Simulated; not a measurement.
# AlBH2 (triplet): inputs that go wrong at distance Al2–H4 = 5.331 Å

2 inputs are run for AlBH2 (triplet) as typed; the log has to tell whether the result can be used and what must change.

Computed with an electronic-structure code, Gaussian basis. Level: the settings change from run to run.

### 1 What is computed

The geometry derives from a PBE0/def2-TZVP stationary point (not a proven minimum). One bond is set to the value named and the two fragments are kept rigid.

4 atoms, charge 0, spin multiplicity 3.

Atoms are counted from 1 here; the program's logs count them from 0.

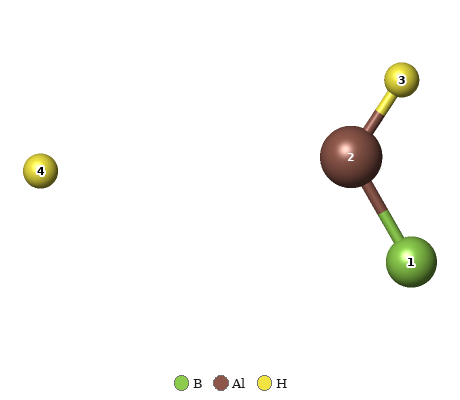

The geometry (boron green, aluminium brown, hydrogen yellow); atoms are numbered from 1 in the order of the file.

### 2 Input 1

in.yaml

```yaml
crystal:
  periodic: [false, false, false]
  atoms:
    - {symbol: B, position_ang: [0.000000, -0.084485, 1.594250]}
    - {symbol: Al, position_ang: [0.000000, -0.084485, -0.485078]}
    - {symbol: H, position_ang: [0.000000, -1.495812, -1.205585]}
    - {symbol: H, position_ang: [0.000000, 4.663564, -2.909040]}
basis:
  gaussian: {orbitals: 6-31G}
magnetization: {spin_polarized: false, initial_magnetization: 2}
correlation: {active_space: {window: {electrons: 5, orbitals: 4}}}
```

On the command line:

```bash
$ dft run in.yaml --threads 1 --pin off --events-out ev --progress --plain --max-ram 2393MiB
```

Output:

```text
Functional definition: HF
  name "HF"
  cite "Fock, Z. Phys. 61, 126 (1930) doi:10.1007/BF01340294"
  parent pbe
  exchange = exact_x
  correlation = 0
328 factors; integrals over basis functions are off by at most 2.3e-4 eV
mean field evaluation 1: about -7268.9917 eV, gradient 1.5e1 eV
mean field evaluation 2: about -7269.0088 eV, gradient 1.5e1 eV
mean field evaluation 4: about -7276.6187 eV, gradient 7.4e0 eV
mean field evaluation 8: about -7277.2275 eV, gradient 1.5e0 eV
mean field evaluation 16: about -7277.2663 eV, gradient 3.1e-4 eV
mean field evaluation 32: about -7277.5503 eV, gradient 8.0e-4 eV
mean field evaluation 64: about -7276.9766 eV, gradient 5.7e0 eV
mean field evaluation 96: about -7277.5473 eV, gradient 2.8e-1 eV
mean field evaluation 128: about -7276.2673 eV, gradient 2.3e0 eV
mean field evaluation 160: about -7270.7410 eV, gradient 1.1e1 eV
mean field evaluation 192: about -7270.8682 eV, gradient 4.1e0 eV
mean field evaluation 224: about -7276.9665 eV, gradient 5.1e0 eV
mean field evaluation 256: about -7277.2663 eV, gradient 4.3e-6 eV
mean field -7277.55032362 eV, -267.4450414924 hartree, gradient 2.0e-6 eV, S^2 2.000000; 14 other end points of the search recorded, 0 dependent functions left out
reference -7277.55032362 eV, -267.4450414924 hartree; 11, 9 occupied and 15, 17 virtual orbitals, 328 factors
Error: 5 electrons in 4 orbitals form no window around the highest filled level of the reference
```

It took 0.63 s on 1 thread of Arm Neoverse V1, shared host.

**Diagnosis.** The run stopped with an error. The active window can't be built from these electrons and orbitals. To mend it, choose counts that fit the spin, the electrons and the basis.

### 3 Input 2

in.yaml

```yaml
crystal:
  periodic: [false, false, false]
  atoms:
    - {symbol: B, position_ang: [0.000000, -0.084485, 1.594250]}
    - {symbol: Al, position_ang: [0.000000, -0.084485, -0.485078]}
    - {symbol: H, position_ang: [0.000000, -1.495812, -1.205585]}
    - {symbol: H, position_ang: [0.000000, 4.663564, -2.909040]}
basis:
  gaussian: {orbitals: def2-mTZVP}
magnetization: {spin_polarized: false, initial_magnetization: 10}
correlation: {method: ccsd_t, electrons: outside_noble_gas, diis_vectors: 4}
```

The command is unchanged.

Output, cut to the lines that bear on the results:

```text
Functional definition: HF
  name "HF"
  cite "Fock, Z. Phys. 61, 126 (1930) doi:10.1007/BF01340294"
  parent pbe
[...]
440 factors; integrals over basis functions are off by at most 1.1e-3 eV
[...]
mean field -7193.41222587 eV, -264.3530234306 hartree, gradient 1.8e-6 eV, S^2 30.000000; 20 other end points of the search recorded, 0 dependent functions left out
[...]
determinant -7193.41222587 eV, -264.3530234306 hartree, with singles and doubles -7196.32562020 eV, -264.4600886977 hartree
determinant -7193.30722216 eV, -264.3491646157 hartree, with singles and doubles -7196.22199170 eV, -264.4562804204 hartree
determinant -7193.09838607 eV, -264.3414900309 hartree, with singles and doubles -7196.00402007 eV, -264.4482701110 hartree
determinant -7192.59412609 eV, -264.3229588184 hartree, with singles and doubles -7195.53294536 eV, -264.4309584344 hartree
[...]
determinant -7190.32827290 eV, -264.2396902496 hartree, with singles and doubles -7193.17042726 eV, -264.3441374956 hartree
determinant -7190.20476899 eV, -264.2351515645 hartree, with singles and doubles -7193.07744972 eV, -264.3407206342 hartree
determinant -7193.41222587 eV, -264.3530234306 hartree, with singles and doubles -7196.32695572 eV, -264.4601377772 hartree
determinant -7193.30722216 eV, -264.3491646157 hartree, with singles and doubles -7196.22461158 eV, -264.4563766994 hartree
determinant -7193.09838607 eV, -264.3414900309 hartree, with singles and doubles -7196.00550519 eV, -264.4483246880 hartree
[...]
reference -7193.41222587 eV, -264.3530234306 hartree; 15, 5 occupied and 32, 42 virtual orbitals, 440 factors
second order -2.47043464 eV of doubles, -0.02901432 eV of singles
cycle   1  -2.91472664 eV  change    3.2e-6 eV  update   5.6e-6
perturbative correction -0.02984315 eV, -0.0010967156 hartree
Total energy: -7196.35679566 eV, -264.4612343746 hartree
```

It took 21 s on 1 thread of Arm Neoverse V1, shared host.

**Diagnosis.** The run converged, which proves nothing about the input. Far too many unpaired electrons are asked for. Its energy belongs to the state of multiplicity 11, not to the triplet that was meant. Fix: set initial_magnetization to that of the wanted state.

### 4 Summary

```
input                       level                ended                                                               cause    time
    1           CASSCF(5,4)/6-31G  stopped by an error  the active window can't be built from these electrons and orbitals  0.63 s
    2  CCSD(T) on ROHF/def2-mTZVP            converged                       far too many unpaired electrons are asked for    21 s
```

1 stopped by an error, 1 converged. The input that converges on a wrong geometry or spin is the dangerous one: no error points at it, so geometry and ⟨S²⟩ have to be checked.
